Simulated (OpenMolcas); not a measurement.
**Multiconfigurational calculation, with input and output: Cu³⁺**

System: Cu³⁺, among 8 point charges of −1.5 e at 1.8 Å, cube (Oh), whose field is part of the energies.
Method: state-averaged CASSCF, active space 8 electrons in the shell 3d, basis ANO-RCC-VDZP, DKH2 scalar Hamiltonian, spin-orbit coupling by RASSI with atomic mean-field integrals (OpenMolcas).

## The input
```
&GATEWAY
Coord
1

Cu 0.0 0.0 0.0
Basis=ANO-RCC-VDZP
Group=XYZ
NoMove
AngMom=0.0 0.0 0.0
AMFI
XField
4 Angstrom 0
1.039230 1.039230 1.039230 -1.500000
1.039230 1.039230 -1.039230 -1.500000
1.039230 -1.039230 1.039230 -1.500000
1.039230 -1.039230 -1.039230 -1.500000
&SEWARD
&RASSCF
FileOrb=start.orb
Symmetry=1
Spin=3
nActEl=8 0 0
Inactive=3 6
Ras2=5 0
CIRoot=10 10 1
SDav=10
CIMx=300
Iter=120 100
PrWF=0.3
OrbListing=Nothing
MaxOrb=0
>>> COPY $Project.JobIph JOB001
&RASSCF
FileOrb=start.orb
Symmetry=1
Spin=1
nActEl=8 0 0
Inactive=3 6
Ras2=5 0
CIRoot=15 15 1
SDav=15
CIMx=300
Iter=120 100
PrWF=0.3
OrbListing=Nothing
MaxOrb=0
>>> COPY $Project.JobIph JOB002
&RASSI
NrOfJobIphs=2 10 15
1 2 3 4 5 6 7 8 9 10
1 2 3 4 5 6 7 8 9 10 11 12 13 14 15
IphNames
JOB001
JOB002
EJob
SpinOrbit
DIPRint=1.0
SOCoupling=1000.0
Subsets=2
Property=9
'ANGMOM' 1 'ANGMOM' 2 'ANGMOM' 3 'MLTPL  1' 1 'MLTPL  1' 2 'MLTPL  1' 3
'AMFI' 1 'AMFI' 2 'AMFI' 3
SOProperty=3
'ANGMOM' 1 'ANGMOM' 2 'ANGMOM' 3
```

The file start.orb holds starting orbitals from an earlier step. A driver script formed the levels outside the program, from RASSI's spin-orbit matrix and the active-space energies, averaged over the components of each term or state.

Hardware: 1 thread of Arm Neoverse V2, 24 GiB of memory available, shared host.

Run as:
```bash
OMP_NUM_THREADS=1 MOLCAS_MEM=1689 MOLCAS_PROJECT=a pymolcas a.inp > a.log  # once for each step of the input, in one work folder
```

## Log (extracts)
```
--- SEWARD ---
Basis set label: CU.ANO-RCC...5S4P2D1F.

      Electronic valence basis set:
      ------------------
      Associated Effective Charge  29.000000 au
      Associated Actual Charge     29.000000 au
      Nuclear Model: Point charge

      Shell  nPrim  nBasis  Cartesian Spherical Contaminant
         s      21       5        X
         p      15       4        X
         d      10       2                 X
         f       6       1                 X
                  Relativistic Douglas-Kroll-Hess integrals:
                    - DKH order of Hamiltonian: 2
                    - DKH order of Properties : 0
                  Atomic mean-field integrals
--- RASSCF ---
Wave function specifications:
      -----------------------------

      Number of closed shell electrons          18
      Number of electrons in active shells       8
      Max number of holes in RAS1 space          0
      Max nr of electrons in RAS3 space          0
      Number of inactive orbitals                9
      Number of active orbitals                  5
      Number of secondary orbitals              20
      Spin quantum number                      1.0
      State symmetry                             1
Orbital specifications:
      -----------------------

      Symmetry species                           1   2
                                                ag  au
      Frozen orbitals                            0   0
      Inactive orbitals                          3   6
      Active orbitals                            5   0
      RAS1 orbitals                              0   0
      RAS2 orbitals                              5   0
      RAS3 orbitals                              0   0
      Secondary orbitals                         7  13
      Deleted orbitals                           0   0
      Number of basis functions                 15  19
      Number of CSFs                            10
      Number of root(s) required                10
      Iter CI   SX   CI       RASSCF       Energy    max ROT     max BLB   max BLB  Level Ln srch  Step   QN
          iter iter root      energy       change     param      element    value   shift minimum  type update
 Nr of preliminary CI iterations:   1
      Total energies have been shifted. Add                -1000.00 au
        1   1    6    0  -661.06776932    0.00E+00  -1.49E-01*   4  11 1  7.53E-01*  0.00   0.00    SX    NO
        2   1    6    0  -661.36301803   -2.95E-01*  7.29E-02    6  12 2  4.83E-01*  0.42   0.00    SX    NO
        3   1    6    0  -661.43818316   -7.52E-02* -4.75E-02    6  12 2 -2.24E-01*  0.07   0.00    SX    NO
        4   1    6    0  -661.45287399   -1.47E-02*  3.52E-02    6  12 2  1.70E-01*  0.29   0.00    SX    NO
        5   1    5    0  -661.46347772   -1.06E-02* -1.33E-02    6  12 2 -1.18E-01*  0.13   0.60    LS   YES
        6   1    5    0  -661.47238442   -8.91E-03* -8.42E-04    6  12 2 -8.70E-03*  0.19   1.06    QN   YES
        7   1    4    0  -661.47241921   -3.48E-05*  7.69E-05    6  12 2 -3.91E-04*  0.19   1.03    QN   YES
        8   1    3    0  -661.47241935   -1.42E-07*  3.36E-05    6  13 1 -1.10E-04*  0.19   1.25    QN   YES
        9   1    3    0  -661.47241936   -9.37E-09  -1.78E-06    4  10 2  1.26E-05   0.19   1.04    QN   YES
      Convergence after  9 iterations
       10   1    3    0  -661.47241936   -6.53E-11  -1.78E-06    6  12 2  2.07E-06   0.19   1.04    QN   YES
      Natural orbitals and occupation numbers for root  1
      sym 1:   2.000000   1.118510   1.881490   1.118510   1.881490
      Natural orbitals and occupation numbers for root  2
      sym 1:   1.889947   1.889947   1.110053   1.110053   2.000000
      Natural orbitals and occupation numbers for root  3
      sym 1:   1.087639   1.087639   1.912361   1.912361   2.000000
::    RASSCF root number  1 Total energy:  -1661.51111369
::    RASSCF root number  2 Total energy:  -1661.51111369
::    RASSCF root number  3 Total energy:  -1661.51111369
::    RASSCF root number  4 Total energy:  -1661.49967559
::    RASSCF root number  5 Total energy:  -1661.49967559
::    RASSCF root number  6 Total energy:  -1661.49967559
::    RASSCF root number  7 Total energy:  -1661.48555423
::    RASSCF root number  8 Total energy:  -1661.40209051
::    RASSCF root number  9 Total energy:  -1661.40209051
::    RASSCF root number 10 Total energy:  -1661.40209051
--- RASSCF ---
Wave function specifications:
      -----------------------------

      Number of closed shell electrons          18
      Number of electrons in active shells       8
      Max number of holes in RAS1 space          0
      Max nr of electrons in RAS3 space          0
      Number of inactive orbitals                9
      Number of active orbitals                  5
      Number of secondary orbitals              20
      Spin quantum number                      0.0
      State symmetry                             1
Orbital specifications:
      -----------------------

      Symmetry species                           1   2
                                                ag  au
      Frozen orbitals                            0   0
      Inactive orbitals                          3   6
      Active orbitals                            5   0
      RAS1 orbitals                              0   0
      RAS2 orbitals                              5   0
      RAS3 orbitals                              0   0
      Secondary orbitals                         7  13
      Deleted orbitals                           0   0
      Number of basis functions                 15  19
      Number of CSFs                            15
      Number of root(s) required                15
      Iter CI   SX   CI       RASSCF       Energy    max ROT     max BLB   max BLB  Level Ln srch  Step   QN
          iter iter root      energy       change     param      element    value   shift minimum  type update
 Nr of preliminary CI iterations:   1
      Total energies have been shifted. Add                -1000.00 au
        1   1    3    0  -661.37585775    0.00E+00  -3.06E-03    7  14 1 -1.28E-02*  0.19   0.00    SX    NO
        2   1    5    0  -661.37595248   -9.47E-05* -1.63E-03    6  10 2 -1.03E-02*  0.18   0.00    SX    NO
        3   1    5    0  -661.37597519   -2.27E-05*  1.32E-03    6  10 2  5.85E-03*  0.19   0.00    SX    NO
        4   1    5    0  -661.37598692   -1.17E-05* -9.57E-04    6  10 2 -4.65E-03*  0.18   0.00    SX    NO
        5   1    5    0  -661.37599326   -6.34E-06*  4.07E-04    6  10 2  3.40E-03*  0.18   0.57    LS   YES
        6   1    3    0  -661.37600108   -7.81E-06* -3.57E-06    6  10 2 -2.81E-05   0.18   1.00    QN   YES
        7   1    3    0  -661.37600108   -7.02E-10  -6.66E-07    6  10 2 -6.27E-06   0.18   1.21    QN   YES
      Convergence after  7 iterations
        8   1    3    0  -661.37600108   -2.43E-11  -6.66E-07    8  15 1  7.36E-08   0.18   1.21    QN   YES
      Natural orbitals and occupation numbers for root  1
      sym 1:   1.424995   1.591357   1.999968   1.411267   1.572414
      Natural orbitals and occupation numbers for root  2
      sym 1:   1.420275   1.417210   1.999998   1.579149   1.583368
      Natural orbitals and occupation numbers for root  3
      sym 1:   1.564145   1.435818   1.564477   1.435560   2.000000
::    RASSCF root number  1 Total energy:  -1661.42351723
::    RASSCF root number  2 Total energy:  -1661.42351723
::    RASSCF root number  3 Total energy:  -1661.42351723
::    RASSCF root number  4 Total energy:  -1661.41862486
::    RASSCF root number  5 Total energy:  -1661.41862486
::    RASSCF root number  6 Total energy:  -1661.37687804
::    RASSCF root number  7 Total energy:  -1661.37687804
::    RASSCF root number  8 Total energy:  -1661.37687804
::    RASSCF root number  9 Total energy:  -1661.37069581
::    RASSCF root number 10 Total energy:  -1661.37069581
::    RASSCF root number 11 Total energy:  -1661.37069581
::    RASSCF root number 12 Total energy:  -1661.36897676
::    RASSCF root number 13 Total energy:  -1661.36897676
::    RASSCF root number 14 Total energy:  -1661.36874491
::    RASSCF root number 15 Total energy:  -1661.18279475
--- RASSI ---
SPIN-FREE ENERGIES:
  (Shifted by EMIN (a.u.) =      -1661.5111136942)

 SF State       Relative EMIN(au)   Rel lowest level(eV)    D:o, cm**(-1)      L_eff

     1             0.0000000000        0.0000000000              0.0000         3.0
     2             0.0000000000        0.0000000000              0.0000         3.0
     3             0.0000000000        0.0000000000              0.0000         3.0
     4             0.0114381017        0.3112466039           2510.3732         3.0
     5             0.0114381017        0.3112466039           2510.3732         3.0
     6             0.0114381017        0.3112466039           2510.3732         3.0
     7             0.0255594595        0.6955083258           5609.6530         3.0
    11             0.0875964600        2.3836211072          19225.2008         2.0
    12             0.0875964600        2.3836211072          19225.2008         2.0
    13             0.0875964600        2.3836211072          19225.2008         2.0
    14             0.0924888347        2.5167494047          20298.9529         2.2
    15             0.0924888347        2.5167494047          20298.9529         2.2
    10             0.1090231868        2.9666720452          23927.8237         1.0
     8             0.1090231868        2.9666720452          23927.8237         1.0
     9             0.1090231868        2.9666720452          23927.8237         1.0
    16             0.1342356543        3.6527382377          29461.3207         4.0
    17             0.1342356543        3.6527382377          29461.3207         4.0
    18             0.1342356543        3.6527382377          29461.3207         4.0
    19             0.1404178835        3.8209652644          30818.1632         4.0
    20             0.1404178835        3.8209652644          30818.1632         4.0
    21             0.1404178835        3.8209652644          30818.1632         4.0
    22             0.1421369309        3.8677429264          31195.4505         3.9
    23             0.1421369309        3.8677429264          31195.4505         3.9
    24             0.1423687810        3.8740518887          31246.3357         4.0
    25             0.3283189443        8.9340136047          72057.6793         0.1
     Dipole printing threshold changed to   1.00000000E+00
Eigenvalues of complex Hamiltonian:
   -----------------------------------
  (Shifted by EMIN (a.u.) =      -1661.5111136942)

 SO State       Relative EMIN(au)   Rel lowest level(eV)    D:o, cm**(-1)     J-value

     1            -0.0066009663        0.0000000000              0.0000         3.2
     2            -0.0045229528        0.0565456273            456.0712         2.4
     3            -0.0045229528        0.0565456273            456.0712         3.5
     4            -0.0045229528        0.0565456273            456.0712         3.3
     5            -0.0014384056        0.1404804325           1133.0511         3.2
     6            -0.0014384056        0.1404804325           1133.0511         2.8
     7             0.0013284014        0.2157690855           1740.2950         2.8
     8             0.0013284014        0.2157690855           1740.2950         2.6
     9             0.0013284014        0.2157690855           1740.2950         2.6
    10             0.0115023237        0.4926156164           3973.2129         2.8
    11             0.0115023237        0.4926156164           3973.2129         2.3
    12             0.0115023237        0.4926156164           3973.2129         2.3
    13             0.0115201218        0.4930999273           3977.1191         2.6
    14             0.0115201218        0.4930999273           3977.1191         2.5
    15             0.0115201218        0.4930999273           3977.1191         2.5
    16             0.0136207029        0.5502596508           4438.1434         2.4
    17             0.0143882764        0.5711463897           4606.6063         2.0
    18             0.0143882764        0.5711463897           4606.6063         1.7
    19             0.0276352970        0.9316161832           7513.9913         2.2
    20             0.0276352970        0.9316161832           7513.9913         2.0
    21             0.0276352970        0.9316161832           7513.9913         2.2
    22             0.0865249472        2.5340852009          20438.7755         1.1
    23             0.0865249472        2.5340852009          20438.7755         1.8
    24             0.0865249472        2.5340852009          20438.7755         1.8
    25             0.0905540194        2.6437218408          21323.0547         1.2
    26             0.0905540194        2.6437218408          21323.0547         2.0
    27             0.1086148481        3.1351820255          25286.9484         1.8
    28             0.1086148481        3.1351820255          25286.9484         1.1
    29             0.1086148481        3.1351820255          25286.9484         1.8
    30             0.1092222897        3.1517113547          25420.2664         1.7
    31             0.1092222897        3.1517113547          25420.2664         1.5
    32             0.1111672790        3.2046372100          25847.1422         0.6
    33             0.1111672790        3.2046372100          25847.1422         1.0
    34             0.1111672790        3.2046372100          25847.1422         0.6
    35             0.1127934466        3.2488874842          26204.0448         0.0
    36             0.1344118481        3.8371541570          30948.7354         3.5
    37             0.1344118481        3.8371541570          30948.7354         3.0
    38             0.1344118481        3.8371541570          30948.7354         3.0
    39             0.1405499208        4.0041796256          32295.8867         3.8
    40             0.1405499208        4.0041796256          32295.8867         3.8
    41             0.1405499208        4.0041796256          32295.8867         1.6
Weights of the five most important spin-orbit-free states for each spin-orbit state.

 SO State  Total energy (au)           Spin-free states, spin, and weights
 -------------------------------------------------------------------------------------------------------
    1        -0.006601       1 1.0  0.3330    3 1.0  0.3330    2 1.0  0.3330   24 0.0  0.0009   10 1.0  0.0000
    2        -0.004523       2 1.0  0.4445    3 1.0  0.4385    1 1.0  0.0410    5 1.0  0.0359    6 1.0  0.0322
    3        -0.004523       1 1.0  0.4609    2 1.0  0.2650    3 1.0  0.1980    4 1.0  0.0367    6 1.0  0.0199
    4        -0.004523       1 1.0  0.4220    3 1.0  0.2875    2 1.0  0.2145    4 1.0  0.0315    6 1.0  0.0231
    5        -0.001438       3 1.0  0.4203    2 1.0  0.1988    4 1.0  0.1499    5 1.0  0.1192    1 1.0  0.1069
    6        -0.001438       1 1.0  0.3771    2 1.0  0.2852    6 1.0  0.1783    3 1.0  0.0637    5 1.0  0.0624
    7         0.001328       3 1.0  0.4222    2 1.0  0.4070    5 1.0  0.0762    6 1.0  0.0753    7 1.0  0.0107
    8         0.001328       1 1.0  0.4287    3 1.0  0.4003    4 1.0  0.0764    6 1.0  0.0699    7 1.0  0.0107
    9         0.001328       2 1.0  0.4221    1 1.0  0.4005    4 1.0  0.0751    5 1.0  0.0702    3 1.0  0.0125
   10         0.011502       6 1.0  0.4622    5 1.0  0.4596    2 1.0  0.0377    3 1.0  0.0361    4 1.0  0.0026
   11         0.011502       4 1.0  0.4601    6 1.0  0.4600    1 1.0  0.0374    3 1.0  0.0338    2 1.0  0.0043
   12         0.011502       4 1.0  0.4617    5 1.0  0.4605    1 1.0  0.0364    2 1.0  0.0335    3 1.0  0.0056
```

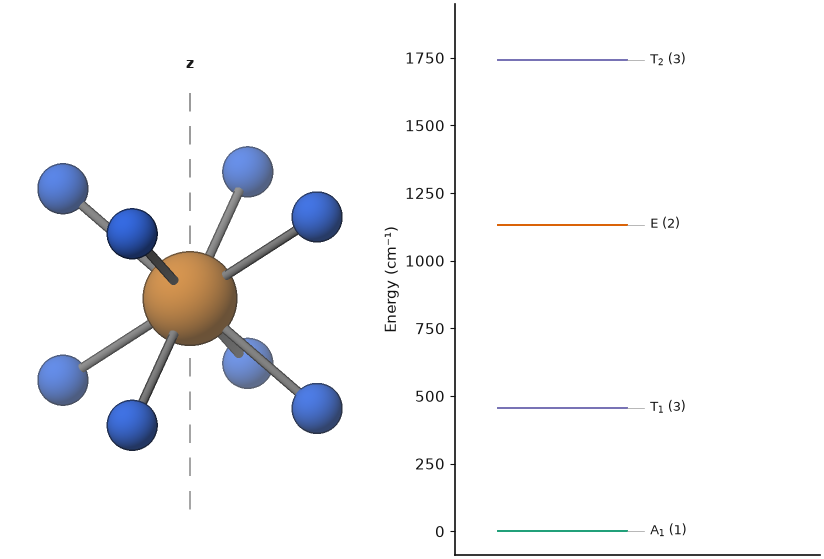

*Cu³⁺ (3d⁸) among 8 point charges of −1.5 e at 1.8 Å, arranged as: cube (Oh), with its levels. Labels give the representation in O, Td, D4 or D3 as the site allows (double group for half-integer spin) where it could be assigned and, in brackets, the degeneracy; spin-free states, where drawn, share the zero of the spin-orbit levels.*

The ground level is A₁, non-degenerate, 100 % from states of spin multiplicity 3. The next level lies at 456 cm⁻¹ (T₁).

## Key numbers

| quantity | value |
| --- | --- |
| outcome | converged |
| energy of the lowest spin-free term | −1661.51111 hartree |
| energy of the lowest spin-orbit level | −1661.51771 hartree |
| largest spread among components of a term | 0.0 cm⁻¹ |
| wall time | 4.6 s |

## Notes

Without dynamic correlation the splittings between terms come out too large, often by 20 to 50 %. Limits: point charges lack covalency, field too small at true ligand charges.
